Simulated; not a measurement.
# Structure of PbC₂O₄

PbC₂O₄ in the triclinic space group P1̄; a = 5.627 Å, b = 5.650 Å, c = 7.000 Å, α = 71.7°, β = 89.6° and γ = 65.5°. This is the relaxed structure, by PBEsol.

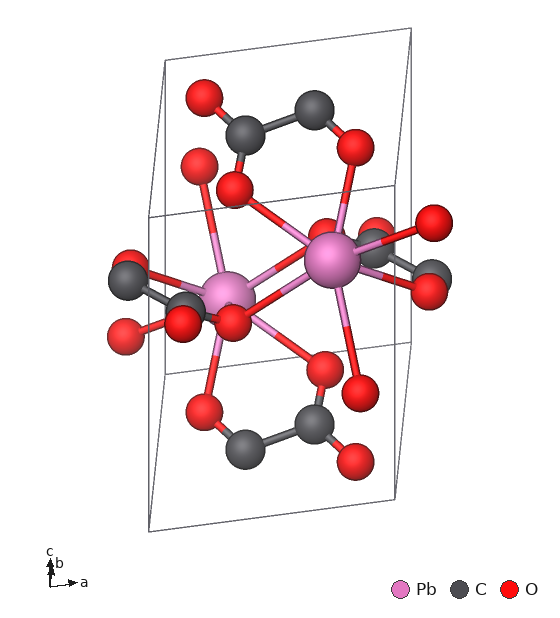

The frame is the conventional cell. Atoms beyond the cell are drawn where they complete the neighbours of those inside.

**How many O atoms surround each Pb, and how far away?** Seven O, 2.43–2.89 Å away.

**How many C or O atoms surround each C, and how are they arranged?** Two O and one C, in a flat triangle, 1.25–1.56 Å away.

The run says nothing on whether this crystal structure is the stable one.

Measured cost: 1.7 min on 4 threads of Arm Neoverse V2, shared host (cell relaxation, PBEsol, PbC2O4, 14 atoms, k-mesh 4×4×4, cutoff 420 eV).
